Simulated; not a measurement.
# Optical response of a layer of GeBr2 (model structure)

Aim: how much light one layer of GeBr2 (model structure) absorbs, and at which energies. The cell was made here by substitution or stacking, whether or not such a phase is known.

Calculated with an electronic-structure code; DFT, PBE, plane-wave PAW, default files, scalar-relativistic, independent-particle optical response without local fields.

## 1. Starting point

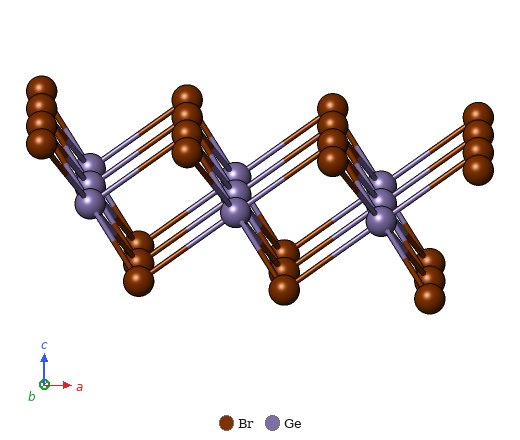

The starting structure, seen nearly edge on (bromine brown, germanium purple). 3×3×1 cells are drawn. Bonds to atoms that aren't drawn are left out. Some periodic images of atoms are drawn too.

The cell holds 3 atoms: 2 Br and 1 Ge. Cell: a = 3.775 Å, b = 3.775 Å, c = 30.007 Å, α = 90.0°, β = 90.0°, γ = 120.0°. All I replaced by Br in a single layer of GeI2. Vacuum lies along c. The height across the vacuum is the one that the program set for its solve, not the one typed.

## 2. Relaxation

The structure was built or cut out here, so it is relaxed before any spectrum is computed.

This step: DFT, PBE, plane-wave PAW, default files, scalar-relativistic, relaxation.

Input file input.yaml:

```yaml
crystal:
  lattice:
    - [3.77511055, 0.0, 0.0]
    - [-1.88755528, 3.26934164, 0.0]
    - [0.0, 0.0, 19.395]
  atoms:
    - { symbol: Br, position: [0.0, 0.0, 0.58000178] }
    - { symbol: Br, position: [0.66666667, 0.33333333, 0.41999822] }
    - { symbol: Ge, position: [0.33333333, 0.66666667, 0.5] }
  periodic: [true, true, false]
kpoints:
  mp_grid: { grid: [8, 8, 1] }
scf:
  occupations: { method: fermi_dirac, width: 0.05 }
hamiltonian:
  xc: pbe
  pseudopotentials: { kind: paw }
output:
  forces: true
  stress: true
relax:
  f_tol: 0.02
  max_steps: 50
  cell: {}
```

Launch:

```bash
> dft run input.yaml --threads 4 --pin off --max-ram 8192MiB --backend cpu --events-out ev --progress --plain --runs-dir out
```

Numbers of over 12 decimals in the logs are rounded to 6 here.

The log of the run:

```text
Warning: crystal.periodic: the lattice vector that does not repeat stood 0.000° off the slab's normal, 19.395 Å along it as the deck builds it. The run solves the slab on a vector along the normal, 30.007 Å long, with every atom where it was (on the deck's vector they left 16.29 Å outside them, and the widest stretch free of ions among them is 1.55 Å). A fractional position that the run reports is one of the run's ce [...]
crystal.periodic: the lattice vector that does not repeat stood 0.000° off the slab's normal, 19.395 Å along it as the deck builds it. The run solves the slab on a vector along the normal, 30.007 Å long, with every atom where it was (on the deck's vector they left 16.29 Å outside them, and the widest stretch free of ions among them is 1.55 Å). A fractional position that the run reports is one of the run's cell, which [...]
Engine: dft, x86_64-unknown-linux-gnu
Pseudopotentials: kind: paw
Pseudopotential: Br, paw, valence charge 7, recommended cutoff 420 eV (normal), Br.paw
Pseudopotential: Ge, paw, valence charge 14, recommended cutoff 420 eV (normal), Ge.paw
Functional definition: PBE
  parameter kappa = 0.804
  parameter beta = 0.066725
  exchange = pbe_x(kappa = kappa, mu = beta*pi^2/3)
  correlation = pbe_c(beta = beta)
Crystal: 3 atoms, lattice volume = 370.344 Å³
Basis set: ecut = 420 eV, 7265 PW (Γ), exchange–correlation on 54×54×432 points (8 copies of the dense FFT grid, shifted against one another)
Bands: 18, of which v1, the nominal top of the filled ones, is band 14 counted from 1 (13 counted from 0)
Symmetry: 12 space group operations
Space group: P-3m1 (ITA 164), of the structure as read, at distance tolerance 7.2e-5 Å
k-points: 10 of 64
Non-local potential: Br, projectors of the file, l = 0: 2, l = 1: 2, l = 2: 2
Non-local potential: Ge, projectors of the file, l = 0: 2, l = 1: 2, l = 2: 3, l = 3: 1
PAW form: soft (Blöchl's): semilocal exchange-correlation on the pseudo side does not see the compensation charge
PAW one-centre angular grid: Br, 110 points (default); XC on 64 Gauss nodes
PAW one-centre angular grid: Ge, 590 points (default); XC on 64 Gauss nodes
Initial density: superposition of atomic densities (neutral atoms: chi_scale 0, normalization atom), corrected by the library's trained network
Initial wavefunctions: pseudopotential atomic-orbital guess
Functional: x = pbe(κ = 0.804, μ = 0.219515), c = pbe(β = 0.066725)
SCF iter   1: F=—  HF=-9862.696914 eV  |F-HF|=—  |Δ(HF+E_count)|=         —  Δρ=5.84e-4  dr2=2.61e-3  ethr=1.77e-3  ⟨swp⟩=13.1  Hψ=1519  notcnv=0
preconditioner: auto → none  [insulator: Δε(μ)=2.121 eV  Ē_g=10.501 eV  σ=0.050 eV  W_gap=1.00  n_scr=16 (ndim 8)  ℏωp=8.2 eV  f_vac=0.766  D(μ)=0.00/eV (n_scr^D=0)  ε∞_Penn≈1.6]
SCF iter   2: F=—  HF=-9862.697988 eV  |F-HF|=—  |Δ(HF+E_count)|=   1.07e-3  Δρ=3.65e-4  dr2=5.72e-4  ethr=9.31e-6  ⟨swp⟩=3.4  Hψ=539  notcnv=0
SCF iter   3: F=—  HF=-9862.698423 eV  |F-HF|=—  |Δ(HF+E_count)|=   4.35e-4  Δρ=1.30e-4  dr2=6.94e-5  ethr=2.04e-6  ⟨swp⟩=2.2  Hψ=350  notcnv=0
SCF iter   4: F=—  HF=-9862.698482 eV  |F-HF|=—  |Δ(HF+E_count)|=   5.96e-5  Δρ=3.52e-5  dr2=3.79e-6  ethr=2.48e-7  ⟨swp⟩=3.0  Hψ=373  notcnv=0
SCF iter   5: F=—  HF=-9862.698497 eV  |F-HF|=—  |Δ(HF+E_count)|=   1.46e-5  Δρ=1.09e-5  dr2=1.68e-6  ethr=1.35e-8  ⟨swp⟩=2.5  Hψ=341  notcnv=0
SCF iter   6: F=—  HF=-9862.698497 eV  |F-HF|=—  |Δ(HF+E_count)|=   4.72e-7  Δρ=6.84e-6  dr2=6.55e-7  ethr=6.02e-9  ⟨swp⟩=3.0  Hψ=302  notcnv=0
SCF iter   7: F=-9862.698497 eV  HF=-9862.698497 eV  |F-HF|=5.14e-9  |Δ(HF+E_count)|=   4.40e-8  Δρ=2.04e-6  dr2=3.19e-8  ethr=3.57e-10  ⟨swp⟩=5.0  Hψ=902  notcnv=0
SCF 1 converged in 7 iterations: F = -9862.698497 eV  dr2 = 3.19e-8
  greatest PAW one-centre occupation: 0.999 electrons in one spin orbital (limit 2), on the Ge atom at site 2 (counted from 0), in its partial waves of l = 2
relax step   1: F+E_penalty+E_count = -9862.69849741 eV  Δ(F+E_penalty+E_count) = +0.000e0 eV  max|allowed force component| = 1.196e0 eV/Å  Δτ_max = 0.0000 Å  P = +6.118 N/m  Ω = 370.344 Å³  fix = [c, alpha, beta]  reactions: c +0.000 N/m  (7 SCF iters, dr2 threshold 1.00e-7 eV, accepted)
Crystal: 3 atoms, lattice volume = 382.756 Å³
Basis set: ecut = 420 eV, 7493 PW (Γ), exchange–correlation on 54×54×432 points (8 copies of the dense FFT grid, shifted against one another)
Initial density: handed on by an earlier stage of this run
Initial wavefunctions: those handed on with the density
iter 1 solved again at ethr=5.76e-4 eV; its pass at ethr=3.10e-3 eV (dr2=1.61e-1 eV) is discarded
SCF iter   1: F=—  HF=-9863.025787 eV  |F-HF|=—  |Δ(HF+E_count)|=         —  Δρ=3.32e-3  dr2=1.60e-1  ethr=5.76e-4  ⟨swp⟩=2.0  Hψ=1364  notcnv=0
preconditioner: auto → none  [insulator: Δε(μ)=2.748 eV  Ē_g=9.925 eV  σ=0.050 eV  W_gap=1.00  n_scr=16 (ndim 8)  ℏωp=8.1 eV  f_vac=0.754  D(μ)=0.00/eV (n_scr^D=0)  ε∞_Penn≈1.7]
SCF iter   2: F=—  HF=-9863.018255 eV  |F-HF|=—  |Δ(HF+E_count)|=   7.53e-3  Δρ=2.66e-3  dr2=1.35e-1  ethr=5.72e-4  ⟨swp⟩=4.1  Hψ=428  notcnv=0
SCF iter   3: F=—  HF=-9862.987828 eV  |F-HF|=—  |Δ(HF+E_count)|=   3.04e-2  Δρ=8.46e-4  dr2=2.60e-3  ethr=4.82e-4  ⟨swp⟩=3.1  Hψ=366  notcnv=0
SCF iter   4: F=—  HF=-9862.987467 eV  |F-HF|=—  |Δ(HF+E_count)|=   3.61e-4  Δρ=1.39e-4  dr2=4.94e-5  ethr=9.28e-6  ⟨swp⟩=3.2  Hψ=378  notcnv=0
SCF iter   5: F=—  HF=-9862.987547 eV  |F-HF|=—  |Δ(HF+E_count)|=   7.97e-5  Δρ=5.36e-5  dr2=7.20e-6  ethr=1.76e-7  ⟨swp⟩=2.4  Hψ=336  notcnv=0
SCF iter   6: F=-9862.987553 eV  HF=-9862.987553 eV  |F-HF|=6.90e-8  |Δ(HF+E_count)|=   6.24e-6  Δρ=8.95e-6  dr2=2.25e-7  ethr=1.07e-9  ⟨swp⟩=5.1  Hψ=983  notcnv=0
SCF 2 converged in 6 iterations: F = -9862.987553 eV  dr2 = 2.25e-7
relax step   2: F+E_penalty+E_count = -9862.98755328 eV  Δ(F+E_penalty+E_count) = -2.891e-1 eV  max|allowed force component| = 1.419e-1 eV/Å  Δτ_max = 0.1952 Å  P = +1.824 N/m  Ω = 382.756 Å³  energy of the carried Pulay correction = -2.635e-4 eV  fix = [c, alpha, beta]  reactions: c +0.000 N/m  (6 SCF iters, dr2 threshold 3.00e-7 eV, accepted)
Crystal: 3 atoms, lattice volume = 403.656 Å³
Basis set: ecut = 420 eV, 7949 PW (Γ), exchange–correlation on 54×54×432 points (8 copies of the dense FFT grid, shifted against one another)
iter 1 solved again at ethr=1.45e-5 eV; its pass at ethr=3.10e-3 eV (dr2=4.06e-3 eV) is discarded
SCF iter   1: F=—  HF=-9863.060762 eV  |F-HF|=—  |Δ(HF+E_count)|=         —  Δρ=8.36e-4  dr2=4.81e-3  ethr=1.45e-5  ⟨swp⟩=4.2  Hψ=1609  notcnv=0
preconditioner: auto → none  [insulator: Δε(μ)=2.472 eV  Ē_g=9.802 eV  σ=0.050 eV  W_gap=1.00  n_scr=16 (ndim 8)  ℏωp=7.8 eV  f_vac=0.762  D(μ)=0.00/eV (n_scr^D=0)  ε∞_Penn≈1.6]
SCF iter   2: F=—  HF=-9863.059896 eV  |F-HF|=—  |Δ(HF+E_count)|=   8.66e-4  Δρ=4.04e-4  dr2=1.40e-3  ethr=1.45e-5  ⟨swp⟩=2.1  Hψ=246  notcnv=0
SCF iter   3: F=—  HF=-9863.059776 eV  |F-HF|=—  |Δ(HF+E_count)|=   1.20e-4  Δρ=2.44e-4  dr2=7.48e-4  ethr=5.01e-6  ⟨swp⟩=3.1  Hψ=298  notcnv=0
SCF iter   4: F=—  HF=-9863.059639 eV  |F-HF|=—  |Δ(HF+E_count)|=   1.36e-4  Δρ=6.24e-5  dr2=8.27e-6  ethr=2.67e-6  ⟨swp⟩=2.1  Hψ=248  notcnv=0
SCF iter   5: F=—  HF=-9863.059691 eV  |F-HF|=—  |Δ(HF+E_count)|=   5.21e-5  Δρ=1.02e-5  dr2=5.72e-7  ethr=2.95e-8  ⟨swp⟩=2.9  Hψ=349  notcnv=0
SCF iter   6: F=-9863.059691 eV  HF=-9863.059691 eV  |F-HF|=4.50e-9  |Δ(HF+E_count)|=   1.10e-7  Δρ=2.20e-6  dr2=1.37e-8  ethr=1.07e-9  ⟨swp⟩=6.5  Hψ=796  notcnv=0
SCF 3 converged in 6 iterations: F = -9863.059691 eV  dr2 = 1.37e-8
relax step   3: F+E_penalty+E_count = -9863.05969124 eV  Δ(F+E_penalty+E_count) = -7.214e-2 eV  max|allowed force component| = 3.824e-2 eV/Å  Δτ_max = 0.0702 Å  P = +0.972 N/m  Ω = 403.656 Å³  energy of the carried Pulay correction = -6.881e-4 eV  fix = [c, alpha, beta]  reactions: c +0.000 N/m  (6 SCF iters, dr2 threshold 3.00e-7 eV, accepted)
[...]
relax step   4: F+E_penalty+E_count = -9863.08597990 eV  Δ(F+E_penalty+E_count) = -2.629e-2 eV  max|allowed force component| = 3.711e-3 eV/Å  Δτ_max = 0.0599 Å  P = +0.149 N/m  Ω = 425.346 Å³  energy of the carried Pulay correction = -1.105e-3 eV  fix = [c, alpha, beta]  reactions: c +0.000 N/m  (6 SCF iters, dr2 threshold 3.00e-7 eV, accepted)
[...]
relax step   5: F+E_penalty+E_count = -9863.08645804 eV  Δ(F+E_penalty+E_count) = -4.781e-4 eV  max|allowed force component| = 1.907e-3 eV/Å  Δτ_max = 0.0077 Å  P = +0.014 N/m  Ω = 428.807 Å³  energy of the carried Pulay correction = -1.170e-3 eV  fix = [c, alpha, beta]  reactions: c +0.000 N/m  (5 SCF iters, dr2 threshold 3.25e-8 eV, accepted)
[...]
relax step   6: F+E_penalty+E_count = -9863.08844809 eV  Δ(F+E_penalty+E_count) = -1.990e-3 eV  max|allowed force component| = 1.793e-3 eV/Å  Δτ_max = 0.0000 Å  P = +0.051 N/m  Ω = 428.807 Å³  fix = [c, alpha, beta]  reactions: c +0.000 N/m  stress off target by 5.06e-2 N/m on what of the cell is left free  SCF on the basis re-selected at this cell (its energy is not comparable with the rows above)  (9 SCF iters)
[...]
relax step   7: F+E_penalty+E_count = -9863.08849142 eV  Δ(F+E_penalty+E_count) = -4.333e-5 eV  max|allowed force component| = 1.282e-3 eV/Å  Δτ_max = 0.0021 Å  P = +0.003 N/m  Ω = 429.995 Å³  energy of the carried Pulay correction = -2.124e-5 eV  fix = [c, alpha, beta]  reactions: c +0.000 N/m  (5 SCF iters, dr2 threshold 3.73e-9 eV, accepted)
iter 1 solved again at ethr=2.53e-6 eV; its pass at ethr=3.10e-3 eV (dr2=7.09e-4 eV) is discarded
SCF iter   1: F=—  HF=-9863.085656 eV  |F-HF|=—  |Δ(HF+E_count)|=         —  Δρ=7.08e-5  dr2=4.58e-7  ethr=2.53e-6  ⟨swp⟩=3.9  Hψ=1916  notcnv=0
eigensolver tolerance schedule: the retry pair's looser diagonalisation over-reported the residual by 1546.96 of it (diagonalisation noise at an unbounded share of the residual, at the tolerance the schedule requests for it); recorded, not acted on — ethr = c·dr2/N_el stays at c = 1.0e-1
preconditioner: auto → none  [insulator: Δε(μ)=2.336 eV  Ē_g=9.722 eV  σ=0.050 eV  W_gap=1.00  n_scr=16 (ndim 8)  ℏωp=7.6 eV  f_vac=0.766  D(μ)=0.00/eV (n_scr^D=0)  ε∞_Penn≈1.6]
SCF iter   2: F=—  HF=-9863.087464 eV  |F-HF|=—  |Δ(HF+E_count)|=   1.81e-3  Δρ=3.55e-5  dr2=1.29e-7  ethr=1.64e-9  ⟨swp⟩=4.6  Hψ=609  notcnv=0
SCF iter   3: F=—  HF=-9863.088249 eV  |F-HF|=—  |Δ(HF+E_count)|=   7.85e-4  Δρ=1.33e-5  dr2=1.87e-8  ethr=4.62e-10  ⟨swp⟩=2.5  Hψ=344  notcnv=0
SCF iter   4: F=—  HF=-9863.088511 eV  |F-HF|=—  |Δ(HF+E_count)|=   2.62e-4  Δρ=8.12e-7  dr2=4.00e-9  ethr=6.67e-11  ⟨swp⟩=4.1  Hψ=451  notcnv=0
SCF iter   5: F=—  HF=-9863.088512 eV  |F-HF|=—  |Δ(HF+E_count)|=   1.16e-6  Δρ=3.68e-7  dr2=9.00e-10  ethr=1.43e-11  ⟨swp⟩=2.7  Hψ=308  notcnv=0
SCF iter   6: F=—  HF=-9863.088512 eV  |F-HF|=—  |Δ(HF+E_count)|=   1.94e-7  Δρ=1.15e-7  dr2=7.09e-11  ethr=3.21e-12  ⟨swp⟩=2.0  Hψ=324  notcnv=0
SCF iter   7: F=-9863.088512 eV  HF=-9863.088512 eV  |F-HF|=6.25e-9  |Δ(HF+E_count)|=   3.97e-8  Δρ=4.06e-8  dr2=1.33e-11  ethr=1.00e-12  ⟨swp⟩=9.1  Hψ=1088  notcnv=0
SCF 8 converged in 7 iterations: F = -9863.088512 eV  dr2 = 1.33e-11
relax step   8: F+E_penalty+E_count = -9863.08851215 eV  Δ(F+E_penalty+E_count) = -2.073e-5 eV  max|allowed force component| = 1.283e-3 eV/Å  Δτ_max = 0.0000 Å  P = +0.002 N/m  Ω = 429.995 Å³  fix = [c, alpha, beta]  reactions: c +0.000 N/m  stress off target by 2.23e-3 N/m on what of the cell is left free  SCF on the basis re-selected at this cell (its energy is not comparable with the rows above)  (7 SCF iters)
basis re-selected at this cell: Δ(F+E_penalty+E_count) = -2.073e-5 eV, ΔP = -0.000 N/m vs the last step (what re-selecting the basis moved, of the pressure what is left beyond the Pulay correction that the steps carried, after the strain that the cell walked since its last selection, with what the two solves' SCF thresholds leave and, on support functions, any second-order correction that the steps lacked; it is no m [...]
SCF converged after 7 iterations
Free energy (F): -9863.088512 eV
Harris-Foulkes:  -9863.088512 eV  (|F-HF|=6.25e-9)
Internal energy: -9863.088512 eV  (E = F + TS)
E sigma→0 (E₀):  -9863.088512 eV
Fermi energy:    -5.368137 eV
--- Per-component energies (eV) ---
  E_band       = -514.948759
  E_kinetic    = 372.628558
  E_local      = -33077.599077  (includes V_loc(G=0)·N_el)
  E_nonlocal   = 551.957076
  E_hartree    = 16114.165477
  E_xc         = -602.341522
  E_vxc        = -268.444602  (∫ρ·V_xc dr)
  E_paw        = -6505.505671  (= ΣΔE_a)
  E_vpaw       = -321.822451  (= ΣTr[D̂ρ^β])
  E_aug_tail   = 0.000246  (compensation charges beyond the density's cutoff)
  E_ewald      = 13283.606401
  E_smearing   = -0.000000  (= −TS)
  E_closure    = -0.000000  (closes the sum)
  Σ components = -9863.088512   (vs F -9863.088512, Δ=0.00e0)
--- Forces (eV/Å), atoms counted from 1 ---
  atom   1  Br     0.00000000     0.00000000    -0.00128305
  atom   2  Br    -0.00000000    -0.00000000     0.00128305
  atom   3  Ge    -0.00000000    -0.00000000     0.00000000
  max |Σ_I F_I| component: 3.70e-17 eV/Å
--- 2D stress c σ (N/m, compression-positive) ---
        0.002228      -0.000000      -0.000000
       -0.000000       0.002228       0.000000
       -0.000000       0.000000       0.000000
  P = ½ c Tr σ = 0.0022 N/m
--- Relaxed structure (6 steps of the walk, 6 accepted, 2 SCFs on fresh bases) ---
  F+E_penalty+E_count = -9863.08851215 eV   max|allowed force component| = 1.283e-3 eV/Å   (the final SCF, on the basis selected at the relaxed cell)
  cell:  # Å, volume = 429.9949 Å³
    - [4.067789, 3.110556531928945e-9, 0]
    - [-2.033894, 3.522808, 0]
    - [0, 0, 30.006538]
  atoms:
    - { symbol: Br, position: [1.1693773385475203e-18, 3.1333371290346343e-19, 0.376734] }
    - { symbol: Br, position: [0.666667, 0.333333, 0.269625] }
    - { symbol: Ge, position: [0.333333, 0.666667, 0.323180] }
```

Elapsed: 8.1 s, on 4 threads of Intel Xeon Platinum 8375C at 2.90GHz (Ice Lake), shared host; peak memory 0.78 GiB; 29 s of CPU time.

With the open boundary the program solves in a cell lengthened to 30.0 Å along the normal; volumes below are of that cell.

The steps of the relaxation:

```tsv
step	energy less that of the first step (eV)	largest force component (eV/Å)	volume (Å³)
1	0.0000	1.1963	370.34
2	-0.2891	0.1419	382.76
3	-0.3612	0.0382	403.66
4	-0.3875	0.0037	425.35
5	-0.3880	0.0019	428.81
6*	-0.3900	0.0018	428.81
7	-0.3900	0.0013	429.99
8*	-0.3900	0.0013	429.99
```

Relaxation steps marked * repeat the geometry before them on a plane-wave basis chosen anew for their cell, so energy and pressure can jump there.

The run keeps the 12 symmetry operations that it works with, so distortions that break them were not tested.

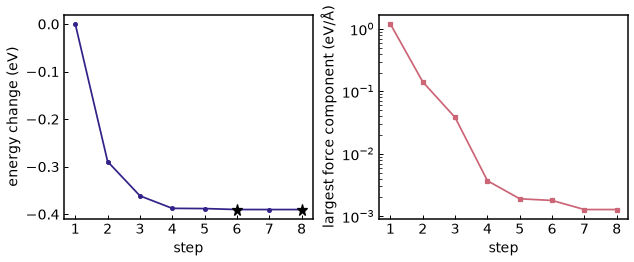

Energy and largest force along the relaxation. Stars mark steps on a basis chosen anew.

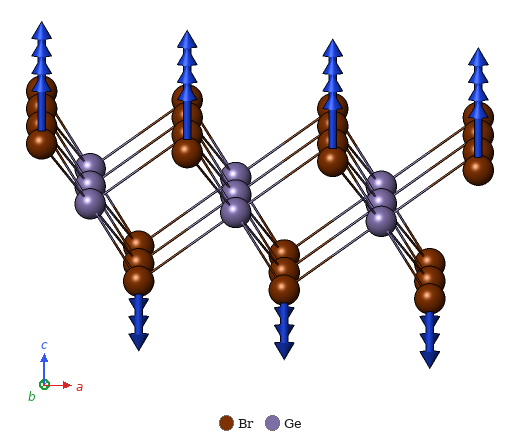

Displacements in the relaxation, exaggerated, measured against the changing cell; the longest in the cell stands for 0.06 Å. Bonds to atoms that aren't drawn are left out. 3×3×1 cells are drawn. Some periodic images of atoms are drawn too.

```tsv
cell as run	before	after	change
a (Å)	3.775	4.068	+7.8 %
b (Å)	3.775	4.068	+7.8 %
```

The atoms that moved most (Å, along periodic axes as changes of fractional coordinates times the final cell, across vacuum about the mean position):

```tsv
atom	dx	dy	dz	length
Br2	0.000	0.000	-0.055	0.055
Br1	0.000	0.000	0.055	0.055
```

The relaxed structure:

```xyz
3
Lattice="4.0678 0.0000 0.0000 -2.0339 3.5228 0.0000 0.0000 0.0000 30.0065" Properties=species:S:1:pos:R:3
Br    0.0000    0.0000   11.3045
Br    2.0339    1.1743    8.0905
Ge    0.0000    2.3485    9.6975
```

The relaxation ends with a largest force component of 0.0013 eV/Å.

[end of part 1 of 2]

[Logs are printed without paths, hosts, clocks, repeated set-up lines and the standing remarks that a program may print on its own settings, such as how far it seeks lower states.]

[Hosts, paths, dates, database ids (printed as entryN), source tags and the programs' standing remarks are cut or masked in the printed files.]
